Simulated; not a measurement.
## Run report: B$_{2}$O$_{3}$, single-point calculation

- system: B$_{2}$O$_{3}$ (10 atoms in the cell)
- method: DFT r2SCAN, scalar-relativistic, plane waves, PAW, no spin polarisation

The structure derives from an entry of the Crystallography Open Database. It belongs to a series of runs on one base structure; here: the database's cell and atoms. Figures and captions count atoms from 1; the log counts them from 0 in places.

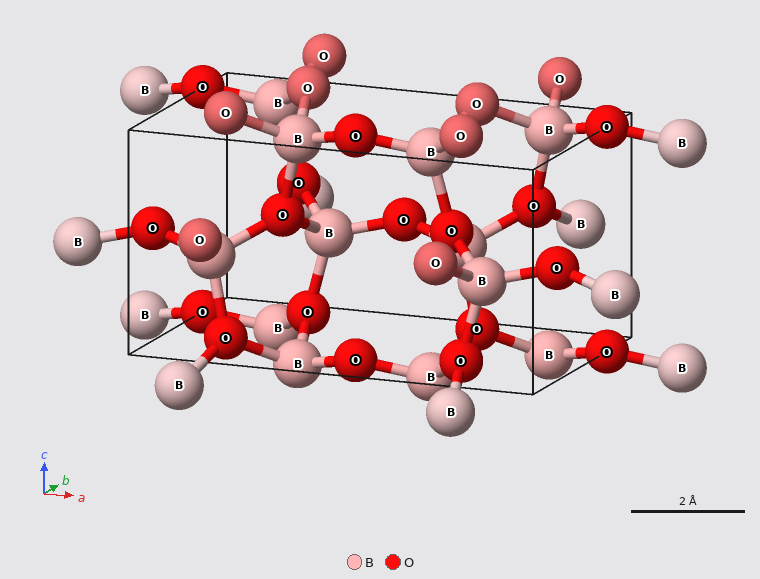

The structure as given in the input (ball-and-stick view of the cell 2 times as large as that of the calculation, set on its symmetry axes, seen slightly off an axis; neighbours outside the cell are drawn fainter). An atom can appear more than once, as a periodic image. Near neighbours in the periodic cell (some may lie outside the picture): B has 4 O at 1.37 to 1.51 Å; O has 2 B at 1.37 Å; O has 3 B at 1.51 Å.

## Input
```yaml
crystal:
  lattice:
    - [3.9015, -2.3065, 0.0]
    - [3.9015, 2.3065, 0.0]
    - [0.0, 0.0, 4.129]
  atoms:
    - { symbol: B, position: [0.996, 0.6748, 0.5665] }
    - { symbol: B, position: [0.004, 0.3252, 0.0665] }
    - { symbol: B, position: [0.6748, 0.996, 0.0665] }
    - { symbol: B, position: [0.3252, 0.004, 0.5665] }
    - { symbol: O, position: [0.2475, 0.7525, 0.5] }
    - { symbol: O, position: [0.7525, 0.2475, 0.0] }
    - { symbol: O, position: [0.0787, 0.3391, 0.4198] }
    - { symbol: O, position: [0.9213, 0.6609, 0.9198] }
    - { symbol: O, position: [0.3391, 0.0787, 0.9198] }
    - { symbol: O, position: [0.6609, 0.9213, 0.4198] }
basis:
  ecutwfc: 500
kpoints:
  mp_grid: { grid: [6, 6, 6] }
hamiltonian:
  xc: r2scan
scf:
  occupations: { method: gaussian, width: 0.02 }
output:
  forces: true
  stress: true
  eigenvalues: true
  populations: true
```

Machine: 2 threads of Intel Xeon @ 2.50GHz (Skylake/Cascade Lake), 189 GiB of memory available, shared host.

Command:
```bash
dft run input.yaml --threads 2 --pin off --max-ram 5120MiB --backend cpu --events-out ev --progress --plain --runs-dir out
```

## Log
```
Engine: dft, x86_64-unknown-linux-gnu
Pseudopotentials: kind: paw
Pseudopotential: B, paw, valence charge 3, recommended cutoff 500 eV (meta_gga), B.paw
Pseudopotential: O, paw, valence charge 6, recommended cutoff 500 eV (meta_gga), O.paw
Functional definition: r2SCAN
  parameter k0 = 0.174
  parameter k1 = 0.065
  parameter a1 = 4.9479
  exchange = r2scan_x(k0 = k0, k1 = k1, a1 = a1)
  correlation = r2scan_c
Crystal: 10 atoms, lattice volume = 74.312 Å³
Basis set: ecut = 500 eV, 1877 PW (Γ), exchange–correlation on 144×144×128 points (64 copies of the dense FFT grid, shifted against one another)
Bands: 34, of which v1, the nominal top of the filled ones, is band 24 counted from 1 (23 counted from 0)
Symmetry: 4 space group operations
Space group: Cmc21 (ITA 36), of the structure as read, at distance tolerance 4.2e-5 Å
k-points: 52 of 216 (time reversal used)
Non-local potential: B, projectors of the file, l = 0: 2, l = 1: 2, l = 2: 1
Non-local potential: O, projectors of the file, l = 0: 2, l = 1: 2, l = 2: 1
PAW form: soft (Blöchl's): semilocal exchange-correlation on the pseudo side does not see the compensation charge
PAW frozen core: B, regenerated for the run's functional (the file was generated under x = pbe(κ = 0.804, μ = 0.2195149727645171), c = pbe(β = 0.06672455060314922))
PAW frozen core: O, regenerated for the run's functional (the file was generated under x = pbe(κ = 0.804, μ = 0.2195149727645171), c = pbe(β = 0.06672455060314922))
PAW one-centre angular grid: B, 302 points (default); XC on 160 Gauss nodes
PAW one-centre angular grid: O, 302 points (default); XC on 160 Gauss nodes
Initial density: superposition of atomic densities (neutral atoms: chi_scale 0, normalization atom), corrected by the library's trained network
Initial wavefunctions: pseudopotential atomic-orbital guess
Functional: x = r2scan, c = r2scan; τ floored in thin density (d = 2e-4 eV/Å³)
SCF iter   1: F=—  HF=-4046.988032 eV  |F-HF|=—  |Δ(HF+E_count)|=         —  Δρ=1.41e-2  dr2=1.21e-1  dr2_τ=1.22e0  ethr=1.77e-3  ⟨swp⟩=6.2  Hψ=8138  notcnv=0  defer=3
preconditioner: auto → Resta (q_TF=auto, 2.537 Å⁻¹)  ε∞=3.0  [insulator: Δε(μ)=9.469 eV  Ē_g=20.942 eV  σ=0.020 eV  W_gap=1.00  n_scr=20 (ndim 8)  ℏωp=29.8 eV  f_vac=0.038  D(μ)=0.00/eV (n_scr^D=0)  ε∞_Penn≈3.0]
SCF iter   2: F=—  HF=-4047.435625 eV  |F-HF|=—  |Δ(HF+E_count)|=   4.48e-1  Δρ=7.42e-3  dr2=2.54e-2  dr2_τ=2.31e-3  ethr=2.53e-4  ⟨swp⟩=3.0  Hψ=4055  notcnv=0  defer=191
SCF iter   3: F=—  HF=-4047.435460 eV  |F-HF|=—  |Δ(HF+E_count)|=   1.66e-4  Δρ=1.67e-3  dr2=1.02e-3  dr2_τ=2.69e-4  ethr=5.29e-5  ⟨swp⟩=2.0  Hψ=2788  notcnv=0  defer=191
SCF iter   4: F=—  HF=-4047.435574 eV  |F-HF|=—  |Δ(HF+E_count)|=   1.14e-4  Δρ=5.81e-4  dr2=1.43e-4  dr2_τ=3.63e-5  ethr=2.13e-6  ⟨swp⟩=2.0  Hψ=3041  notcnv=0  defer=191
SCF iter   5: F=—  HF=-4047.435564 eV  |F-HF|=—  |Δ(HF+E_count)|=   9.43e-6  Δρ=1.40e-4  dr2=8.40e-6  dr2_τ=9.50e-7  ethr=2.98e-7  ⟨swp⟩=2.1  Hψ=2557  notcnv=0  defer=191
SCF iter   6: F=—  HF=-4047.435573 eV  |F-HF|=—  |Δ(HF+E_count)|=   8.63e-6  Δρ=3.07e-5  dr2=4.60e-7  dr2_τ=3.49e-8  ethr=1.75e-8  ⟨swp⟩=2.0  Hψ=2818  notcnv=0  defer=191
SCF iter   7: F=-4047.435573 eV  HF=-4047.435573 eV  |F-HF|=1.46e-8  |Δ(HF+E_count)|=   1.39e-7  Δρ=6.30e-6  dr2=2.38e-8  dr2_τ=1.95e-9  ethr=2.08e-10  ⟨swp⟩=10.8  Hψ=8246  notcnv=0
SCF 1 converged in 7 iterations: F = -4047.435573 eV  dr2 = 2.38e-8
  greatest PAW one-centre occupation: 0.871 electrons in one spin orbital (limit 2), on the O atom at site 5 (counted from 0), in its partial waves of l = 0
SCF converged after 7 iterations
Free energy (F): -4047.435573 eV
Harris-Foulkes:  -4047.435573 eV  (|F-HF|=1.46e-8)
Internal energy: -4047.435573 eV  (E = F + TS)
E sigma→0 (E₀):  -4047.435573 eV
Fermi energy:    10.210868 eV
--- Per-component energies (eV) ---
  E_band       = -141.106931
  E_kinetic    = 1271.884431
  E_local      = -2422.447017  (includes V_loc(G=0)·N_el)
  E_nonlocal   = 329.434582
  E_hartree    = 835.971105
  E_xc         = -565.301031
  E_vxc        = -799.542674  (∫ρ·V_xc dr)
  E_paw        = -1286.962838  (= ΣΔE_a)
  E_vpaw       = -241.893610  (= ΣTr[D̂ρ^β])
  E_aug_tail   = 0.006292  (compensation charges beyond the density's cutoff)
  E_vtau       = 49.506115  (kinetic-family band-sum trace: ∫τ·v_τ [+ j·A + Jᵃ·Aᵃ] dr)
  E_ewald      = -2209.755685
  E_core_change = -0.265414  (= ΣΔE_core)
  E_smearing   = -0.000000  (= −TS)
  E_closure    = -0.000000  (closes the sum)
  Σ components = -4047.435573   (vs F -4047.435573, Δ=0.00e0)
--- Forces (eV/Å), atoms counted from 1 ---
  atom   1  B     -0.20206613     0.09761856     0.20433306
  atom   2  B      0.20206613    -0.09761856     0.20433306
  atom   3  B     -0.20206613    -0.09761856     0.20433306
  atom   4  B      0.20206613     0.09761856     0.20433306
  atom   5  O      0.00000000    -0.01215652    -0.03613464
  atom   6  O      0.00000000     0.01215652    -0.03613464
  atom   7  O     -0.11080802    -0.01370766    -0.18627361
  atom   8  O      0.11080802     0.01370766    -0.18627361
  atom   9  O     -0.11080802     0.01370766    -0.18627361
  atom  10  O      0.11080802    -0.01370766    -0.18627361
  max |Σ_I F_I| component: 3.15e-5 eV/Å
--- Stress (GPa, compression-positive) ---
        1.393375       0.000000       0.000000
        0.000000      -0.186057       0.000000
        0.000000       0.000000      -0.226609
  P = ⅓ Tr σ = 0.3269 GPa (3.269 kbar)
--- Band table (eV; the first three rows and the last of 52) ---
  k-point 0: bands = ["-17.6062", "-14.6374", "-14.4842", "-14.2615", "-13.4501", "-13.3372", "-4.5379", "-4.2824", "-4.0538", "-2.4164", "-1.9300", "-1.2229", "-0.3279", "-0.1047", "0.6342", "1.5291", "3.6471", "3.6868", "3.9905", "4.0865", "4.1049", "4.8989", "5.1687", "5.2056", "14.9250", "15.7886", "16.2160", "16.9900", "17.4172", "18.6021", "18.8585", "19.5172", "19.7903", "19.8156"]
  k-point 1: bands = ["-17.4656", "-14.9563", "-14.4544", "-14.2602", "-13.3974", "-13.3303", "-4.4946", "-4.3855", "-4.0394", "-2.3801", "-1.8236", "-0.9753", "-0.2429", "0.2837", "0.3873", "1.3267", "3.3149", "3.7326", "3.9611", "3.9774", "4.4578", "4.5504", "5.1909", "5.2808", "15.4071", "16.0254", "16.3862", "16.9853", "17.1501", "18.4123", "18.6388", "19.1726", "19.5031", "19.8507"]
  k-point 2: bands = ["-17.0565", "-15.6603", "-14.3827", "-14.2689", "-13.3348", "-13.3162", "-4.8851", "-4.8755", "-2.7686", "-2.1344", "-1.5421", "-1.1920", "-0.1363", "0.4397", "0.6395", "0.8946", "2.9193", "3.2064", "3.8448", "3.9233", "4.4932", "4.7780", "5.2540", "5.4599", "15.9762", "15.9930", "16.4680", "16.6161", "17.5025", "18.2804", "18.5895", "18.8704", "19.5059", "19.6280"]
  k-point 51: bands = ["-16.0090", "-16.0090", "-14.5973", "-14.5973", "-13.7918", "-13.7918", "-4.1409", "-4.1409", "-2.1114", "-2.1114", "-0.3420", "-0.3420", "-0.3000", "-0.3000", "0.4509", "0.4509", "2.4286", "2.4286", "3.8726", "3.8726", "4.2305", "4.2305", "4.9468", "4.9468", "15.9392", "15.9392", "16.1183", "16.1183", "18.5369", "18.5369", "18.8145", "18.8145", "20.2257", "20.2257"]
--- Löwdin populations: 10 sites ---
  site symbol       q [e]
     0      B      2.3268
     1      B      2.3268
     2      B      2.3268
     3      B      2.3268
     4      O      6.4469
     5      O      6.4469
     6      O      6.3610
     7      O      6.3610
     8      O      6.3610
     9      O      6.3610
  spilling = 0.007399 (of n_electrons = 48.000000)
```

## File populations.tsv
```
# site	symbol	l	j	q
# orbitals = lowdin
# n_electrons = 48.000000
# spilling = 0.007399
0	B	0_2S	-	0.571051
0	B	1_2P	-	1.755734
1	B	0_2S	-	0.571051
1	B	1_2P	-	1.755734
2	B	0_2S	-	0.571051
2	B	1_2P	-	1.755734
3	B	0_2S	-	0.571051
3	B	1_2P	-	1.755734
4	O	0_2S	-	1.475523
4	O	1_2P	-	4.971400
5	O	0_2S	-	1.475523
5	O	1_2P	-	4.971400
6	O	0_2S	-	1.483533
6	O	1_2P	-	4.877436
7	O	0_2S	-	1.483533
7	O	1_2P	-	4.877436
8	O	0_2S	-	1.483533
8	O	1_2P	-	4.877436
9	O	0_2S	-	1.483533
9	O	1_2P	-	4.877436
```

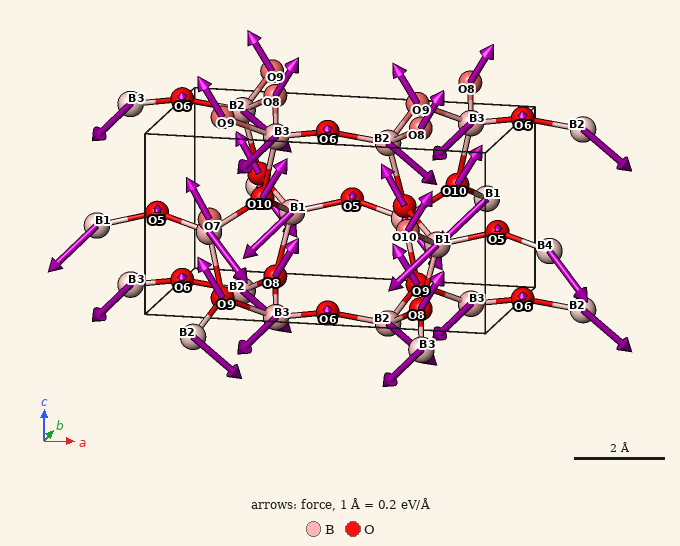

Forces on the atoms as pink arrows (ball-and-stick view of the cell 2 times as large as that of the calculation, set on its symmetry axes, seen slightly off an axis; neighbours outside the cell are drawn fainter; atoms are numbered from 1 in the order of the input). The largest act on all 4 B atoms (0.30 eV/Å); O7, O8, O9, O10 (0.22 eV/Å). The geometry is not a stationary point of this energy.

## Results in brief

```json
{"quantity": "outcome", "value": "converged"}
{"quantity": "space group (tolerance 0.01 Å)", "value": "Cmc2₁ (36)"}
{"quantity": "electrons treated", "value": "48"}
{"quantity": "free energy", "value": "−4047.4356 eV"}
{"quantity": "Fermi energy", "value": "10.211 eV"}
{"quantity": "gap on the k-point mesh", "value": "9.43 eV"}
{"quantity": "pressure", "value": "0.33 GPa"}
{"quantity": "largest force (length of the vector)", "value": "0.303 eV/Å"}
{"quantity": "wall time", "value": "26 s (CPU time 49 s)"}
{"quantity": "peak memory", "value": "0.55 GiB"}
```
